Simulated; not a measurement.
# SrClF (P4/nmm): the host for defect calculations, part 2 of 2

Aim: the runs on the perfect crystal SrClF (P4/nmm) that a defect calculation needs first.

Plane-wave PAW DFT, LDA; single point of the host's primitive cell on a dense mesh (the session's first sound run).

So far: The starting structure; Primitive cell on a dense mesh; Self-consistent run; Defect free supercell relaxed from its symmetric sites.

### Step 5. Defect free supercell relaxed from displaced atoms

This step: plane-wave PAW DFT, LDA; relaxation of the defect-free supercell from random displacements, a test of the host's stability.

The input, pristine.rattled/input.yaml:

```yaml
crystal:
  lattice:
    - [8.0362577843, 0.0, 0.0]
    - [0.0, 8.0362577843, 0.0]
    - [0.0, 0.0, 13.5964275676]
  atoms:
    - { symbol: Sr, position: [0.0, 0.25, 0.3990293767] }
    - { symbol: Sr, position: [0.25, 0.0, 0.1009706233] }
    - { symbol: Cl, position: [0.25, 0.0, 0.321947629] }
    - { symbol: Cl, position: [0.0, 0.25, 0.178052371] }
    - { symbol: F, position: [0.25, 0.25, 0.0] }
    - { symbol: F, position: [0.0, 0.0, 0.0] }
    - { symbol: Sr, position: [0.0, 0.25, 0.8990293767] }
    - { symbol: Sr, position: [0.25, 0.0, 0.6009706233] }
    - { symbol: Cl, position: [0.25, 0.0, 0.821947629] }
    - { symbol: Cl, position: [0.0, 0.25, 0.678052371] }
    - { symbol: F, position: [0.25, 0.25, 0.5] }
    - { symbol: F, position: [0.0, 0.0, 0.5] }
    - { symbol: Sr, position: [0.0, 0.75, 0.3990293767] }
    - { symbol: Sr, position: [0.25, 0.5, 0.1009706233] }
    - { symbol: Cl, position: [0.25, 0.5, 0.321947629] }
    - { symbol: Cl, position: [0.0, 0.75, 0.178052371] }
    - { symbol: F, position: [0.25, 0.75, 0.0] }
    - { symbol: F, position: [0.0, 0.5, 0.0] }
    - { symbol: Sr, position: [0.0, 0.75, 0.8990293767] }
    - { symbol: Sr, position: [0.25, 0.5, 0.6009706233] }
    - { symbol: Cl, position: [0.25, 0.5, 0.821947629] }
    - { symbol: Cl, position: [0.0, 0.75, 0.678052371] }
    - { symbol: F, position: [0.25, 0.75, 0.5] }
    - { symbol: F, position: [0.0, 0.5, 0.5] }
    - { symbol: Sr, position: [0.5, 0.25, 0.3990293767] }
    - { symbol: Sr, position: [0.75, 0.0, 0.1009706233] }
    - { symbol: Cl, position: [0.75, 0.0, 0.321947629] }
    - { symbol: Cl, position: [0.5, 0.25, 0.178052371] }
    - { symbol: F, position: [0.75, 0.25, 0.0] }
    - { symbol: F, position: [0.5, 0.0, 0.0] }
    - { symbol: Sr, position: [0.5, 0.25, 0.8990293767] }
    - { symbol: Sr, position: [0.75, 0.0, 0.6009706233] }
    - { symbol: Cl, position: [0.75, 0.0, 0.821947629] }
    - { symbol: Cl, position: [0.5, 0.25, 0.678052371] }
    - { symbol: F, position: [0.75, 0.25, 0.5] }
    - { symbol: F, position: [0.5, 0.0, 0.5] }
    - { symbol: Sr, position: [0.5, 0.75, 0.3990293767] }
    - { symbol: Sr, position: [0.75, 0.5, 0.1009706233] }
    - { symbol: Cl, position: [0.75, 0.5, 0.321947629] }
    - { symbol: Cl, position: [0.5, 0.75, 0.178052371] }
    - { symbol: F, position: [0.75, 0.75, 0.0] }
    - { symbol: F, position: [0.5, 0.5, 0.0] }
    - { symbol: Sr, position: [0.5, 0.75, 0.8990293767] }
    - { symbol: Sr, position: [0.75, 0.5, 0.6009706233] }
    - { symbol: Cl, position: [0.75, 0.5, 0.821947629] }
    - { symbol: Cl, position: [0.5, 0.75, 0.678052371] }
    - { symbol: F, position: [0.75, 0.75, 0.5] }
    - { symbol: F, position: [0.5, 0.5, 0.5] }
basis:
  ecutwfc: 420
  xc_grid: 2
hamiltonian:
  xc: lda
kpoints:
  mp_grid: { grid: [1, 1, 1] }
scf:
  occupations: { method: fermi_dirac, width: 0.01 }
  max_iter: 80
output:
  forces: true
relax:
  f_tol: 0.01
  max_steps: 120
  random_displacement: { amplitude: 0.08, seed: 57 }
checkpoint:
  write: "../pristine.rattled.run"
  compress: false
  write_wavefunctions: false
  write_every: 100000
```

Launch:

```console
$ dft run input.yaml --threads 4 --pin off --max-ram 7536MiB --backend cpu --events-out ev --progress --plain --runs-dir out
```

Numbers of over 12 decimals in the logs are rounded to 6 here.

The log of the run:

```text
[...]
Crystal: 48 atoms, lattice volume = 878.077 Å³
Basis set: ecut = 420 eV, 17213 PW (Γ), exchange–correlation on 108×108×192 points (8 copies of the dense FFT grid, shifted against one another)
Bands: 240, of which v1, the nominal top of the filled ones, is band 192 counted from 1 (191 counted from 0)
Symmetry: 1 space group operations
k-points: 1
[...]
SCF iter   1: F=—  HF=-84629.307651 eV  |F-HF|=—  |Δ(HF+E_count)|=         —  Δρ=1.32e-2  dr2=1.11e0  ethr=1.77e-3  ⟨swp⟩=9.0  Hψ=1344  notcnv=0  defer=32
[...]
SCF iter   7: F=-84629.001759 eV  HF=-84629.001759 eV  |F-HF|=1.40e-7  |Δ(HF+E_count)|=   1.32e-6  Δρ=7.95e-6  dr2=3.82e-7  ethr=6.51e-10  ⟨swp⟩=5.0  Hψ=825  notcnv=0
SCF 1 converged in 7 iterations: F = -84629.001759 eV  dr2 = 3.82e-7
[...]
relax step   1: F+E_penalty+E_count = -84629.00175924 eV  Δ(F+E_penalty+E_count) = +0.000e0 eV  max|allowed force component| = 9.325e-1 eV/Å  Δτ_max = 0.0000 Å  (7 SCF iters, dr2 threshold 2.50e-6 eV, accepted)
[...]
relax step   2: F+E_penalty+E_count = -84629.45307925 eV  Δ(F+E_penalty+E_count) = -4.513e-1 eV  max|allowed force component| = 7.073e-1 eV/Å  Δτ_max = 0.1819 Å  (6 SCF iters, dr2 threshold 5.43e-5 eV, accepted)
relax step   3: F+E_penalty+E_count = -84629.80298990 eV  Δ(F+E_penalty+E_count) = -3.499e-1 eV  max|allowed force component| = 2.056e-2 eV/Å  Δτ_max = 0.0921 Å  (6 SCF iters, dr2 threshold 3.13e-5 eV, accepted)
relax step   4: F+E_penalty+E_count = -84629.80299098 eV  Δ(F+E_penalty+E_count) = -1.081e-6 eV  max|allowed force component| = 1.996e-2 eV/Å  Δτ_max = 0.0000 Å  (4 SCF iters, accepted)
SCF iter   1: F=—  HF=-84629.802557 eV  |F-HF|=—  |Δ(HF+E_count)|=         —  Δρ=4.13e-4  dr2=1.25e-3  ethr=4.13e-6  ⟨swp⟩=5.0  Hψ=469  notcnv=0  defer=44
[...]
SCF iter   6: F=-84629.803611 eV  HF=-84629.803611 eV  |F-HF|=9.75e-10  |Δ(HF+E_count)|=   9.14e-9  Δρ=1.19e-6  dr2=1.18e-8  ethr=2.60e-11  ⟨swp⟩=4.0  Hψ=722  notcnv=0
SCF 5 converged in 6 iterations: F = -84629.803611 eV  dr2 = 1.18e-8
relax step   5: F+E_penalty+E_count = -84629.80361111 eV  Δ(F+E_penalty+E_count) = -6.201e-4 eV  max|allowed force component| = 1.941e-3 eV/Å  Δτ_max = 0.0048 Å  (6 SCF iters, accepted)
SCF converged after 6 iterations
Free energy (F): -84629.803611 eV
[...]
Internal energy: -84629.803611 eV  (E = F + TS)
E sigma→0 (E₀):  -84629.803611 eV
Fermi energy:    7.914175 eV
[...]
--- Forces (eV/Å), atoms counted from 1 ---
  atom   1  Sr     0.00037884    -0.00038780     0.00142621
  atom   2  Sr    -0.00019014     0.00043527    -0.00056514
  atom   3  Cl    -0.00001771     0.00023774     0.00184884
  atom   4  Cl     0.00029650     0.00012769    -0.00103003
  atom   5  F     -0.00015439     0.00001573    -0.00025182
  atom   6  F      0.00019577    -0.00019840    -0.00007562
  atom   7  Sr    -0.00025468     0.00015174     0.00069796
  atom   8  Sr    -0.00018401     0.00020431    -0.00120798
  atom   9  Cl     0.00007201    -0.00078829     0.00155749
  atom  10  Cl     0.00026300     0.00002174    -0.00152048
  atom  11  F      0.00012742     0.00005258    -0.00025143
  atom  12  F     -0.00007325    -0.00038682    -0.00011890
  atom  13  Sr     0.00016527    -0.00019704     0.00116326
  atom  14  Sr     0.00012302     0.00010358    -0.00005220
  atom  15  Cl    -0.00024546     0.00017393     0.00172092
  atom  16  Cl    -0.00006114    -0.00011630    -0.00152325
  atom  17  F      0.00019697    -0.00007496     0.00030967
  atom  18  F      0.00007628    -0.00009369     0.00013785
  atom  19  Sr    -0.00014842    -0.00014724     0.00127573
  atom  20  Sr     0.00000508     0.00015190    -0.00187261
  atom  21  Cl    -0.00023899     0.00056823     0.00161019
  atom  22  Cl    -0.00072326     0.00022545    -0.00149565
  atom  23  F      0.00006300    -0.00005605    -0.00034939
  atom  24  F     -0.00005328    -0.00006542    -0.00041844
  atom  25  Sr     0.00041375    -0.00018769     0.00141887
  atom  26  Sr    -0.00005430     0.00011909    -0.00006564
  atom  27  Cl     0.00004343     0.00006373     0.00116732
  atom  28  Cl     0.00017891    -0.00013720    -0.00143283
  atom  29  F     -0.00026074    -0.00009980    -0.00000218
  atom  30  F     -0.00022770     0.00023177     0.00010630
  atom  31  Sr    -0.00053778     0.00017336     0.00093695
  atom  32  Sr     0.00007629    -0.00048438    -0.00100777
  atom  33  Cl    -0.00011582     0.00051403     0.00149946
  atom  34  Cl     0.00005877     0.00048196    -0.00185582
  atom  35  F      0.00031900     0.00011848    -0.00046850
  atom  36  F      0.00000901     0.00006140    -0.00008290
  atom  37  Sr     0.00001505     0.00041913     0.00194150
  atom  38  Sr    -0.00006904    -0.00017787    -0.00119686
  atom  39  Cl     0.00031339     0.00008497     0.00129424
  atom  40  Cl    -0.00006587    -0.00031431    -0.00130671
  atom  41  F     -0.00011179     0.00014177     0.00027734
  atom  42  F      0.00013838    -0.00013582    -0.00026242
  atom  43  Sr    -0.00022917     0.00023897     0.00034636
  atom  44  Sr     0.00012252    -0.00032293    -0.00100354
  atom  45  Cl     0.00023802    -0.00027696     0.00168152
  atom  46  Cl     0.00008070    -0.00056207    -0.00162962
  atom  47  F      0.00004496    -0.00015917    -0.00060611
  atom  48  F      0.00005314     0.00021295    -0.00075908
  max |Σ_I F_I| component: 5.15e-5 eV/Å
--- Relaxed structure (5 steps of the walk, 5 accepted, 0 SCFs on fresh bases) ---
  F+E_penalty+E_count = -84629.80361111 eV   max|allowed force component| = 1.941e-3 eV/Å
  atoms:
    - { symbol: Sr, position: [0.000658, 0.250289, 0.399556] }
    - { symbol: Sr, position: [0.250705, 0.000251, 0.101945] }
    - { symbol: Cl, position: [0.250670, 0.000262, 0.322774] }
    - { symbol: Cl, position: [0.000676, 0.250265, 0.178716] }
    - { symbol: F, position: [0.250713, 0.250257, 0.000760] }
    - { symbol: F, position: [0.000701, 0.000262, 0.000753] }
    - { symbol: Sr, position: [0.000711, 0.250262, 0.899559] }
    - { symbol: Sr, position: [0.250680, 0.000271, 0.601959] }
    - { symbol: Cl, position: [0.250693, 0.000308, 0.822788] }
    - { symbol: Cl, position: [0.000657, 0.250275, 0.678734] }
    - { symbol: F, position: [0.250661, 0.250275, 0.500763] }
    - { symbol: F, position: [0.000676, 0.000293, 0.500760] }
    - { symbol: Sr, position: [0.000672, 0.750283, 0.399567] }
    - { symbol: Sr, position: [0.250692, 0.500261, 0.101936] }
    - { symbol: Cl, position: [0.250684, 0.500263, 0.322773] }
    - { symbol: Cl, position: [0.000695, 0.750264, 0.178730] }
    - { symbol: F, position: [0.250693, 0.750264, 0.000739] }
    - { symbol: F, position: [0.000696, 0.500271, 0.000744] }
    - { symbol: Sr, position: [0.000707, 0.750268, 0.899541] }
    - { symbol: Sr, position: [0.250675, 0.500264, 0.601976] }
    - { symbol: Cl, position: [0.250720, 0.500228, 0.822789] }
    - { symbol: Cl, position: [0.000726, 0.750263, 0.678729] }
    - { symbol: F, position: [0.250676, 0.750266, 0.500762] }
    - { symbol: F, position: [0.000674, 0.500278, 0.500767] }
    - { symbol: Sr, position: [0.500651, 0.250273, 0.399556] }
    - { symbol: Sr, position: [0.750707, 0.000259, 0.101941] }
    - { symbol: Cl, position: [0.750675, 0.000267, 0.322790] }
    - { symbol: Cl, position: [0.500691, 0.250265, 0.178722] }
    - { symbol: F, position: [0.750714, 0.250272, 0.000752] }
    - { symbol: F, position: [0.500714, 0.000252, 0.000749] }
    - { symbol: Sr, position: [0.500725, 0.250256, 0.899560] }
    - { symbol: Sr, position: [0.750671, 0.000290, 0.601956] }
    - { symbol: Cl, position: [0.750715, 0.000237, 0.822786] }
    - { symbol: Cl, position: [0.500688, 0.250240, 0.678741] }
    - { symbol: F, position: [0.750653, 0.250281, 0.500763] }
    - { symbol: F, position: [0.500667, 0.000268, 0.500751] }
    - { symbol: Sr, position: [0.500668, 0.750259, 0.399551] }
    - { symbol: Sr, position: [0.750704, 0.500270, 0.101959] }
    - { symbol: Cl, position: [0.750658, 0.500275, 0.322794] }
    - { symbol: Cl, position: [0.500695, 0.750279, 0.178716] }
    - { symbol: F, position: [0.750715, 0.750253, 0.000748] }
    - { symbol: F, position: [0.500705, 0.500265, 0.000762] }
    - { symbol: Sr, position: [0.500709, 0.750254, 0.899562] }
    - { symbol: Sr, position: [0.750667, 0.500284, 0.601961] }
    - { symbol: Cl, position: [0.750682, 0.500281, 0.822777] }
    - { symbol: Cl, position: [0.500668, 0.750305, 0.678740] }
    - { symbol: F, position: [0.750668, 0.750282, 0.500772] }
    - { symbol: F, position: [0.500662, 0.500267, 0.500778] }
```

The job ended after 16 s (4 threads of Intel Xeon Platinum 8259CL at 2.50GHz (Skylake/Cascade Lake), shared host; peak memory 1.1 GiB).

Step by step:

```
step  energy less that of the first step (eV)  largest force component (eV/Å)
   1                                   0.0000                          0.9325
   2                                  -0.4513                          0.7073
   3                                  -0.8012                          0.0206
   4                                  -0.8012                          0.0200
   5                                  -0.8019                          0.0019
```

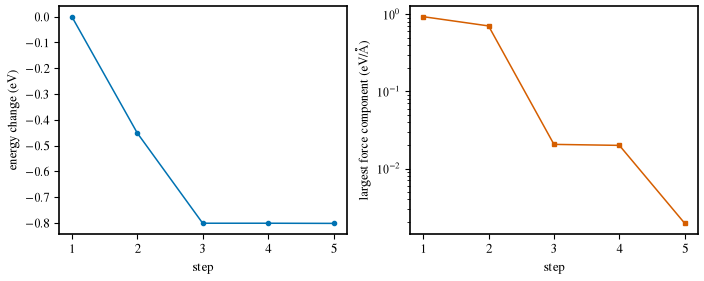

Energy and largest force along the relaxation.

The relaxation ends 17 meV an atom lower than the displaced start, with a largest force component of 0.0019 eV/Å.

### Step 6. What came out

```json
{"supercell relaxed in its symmetry less the displaced and relaxed one": "0.000 eV", "energy an atom at the zone centre alone less that on the dense mesh": "0.016 eV"}
```

In words: Step 5: The energy fell by 0.802 eV from the randomly displaced start; the atoms end within 0.005 Å of the sites as typed, once the mean shift is taken out. The displaced cell ends within 0.01 eV of the symmetric one relaxed in its symmetry, so no lower structure shows in this supercell. All at zero temperature.

[Logs are printed without paths, hosts, clocks, repeated set-up lines and the standing remarks that a program may print on its own settings, such as how far it seeks lower states.]

[Hosts, paths, dates, database ids (printed as entryN), source tags and the programs' standing remarks are cut or masked in the printed files.]

[Runs of the host that timed out are not shown.]

[For some hosts the program warned that the k-mesh of the response run may be too coarse for force constants and the static dielectric constant; such warnings are not always shown.]
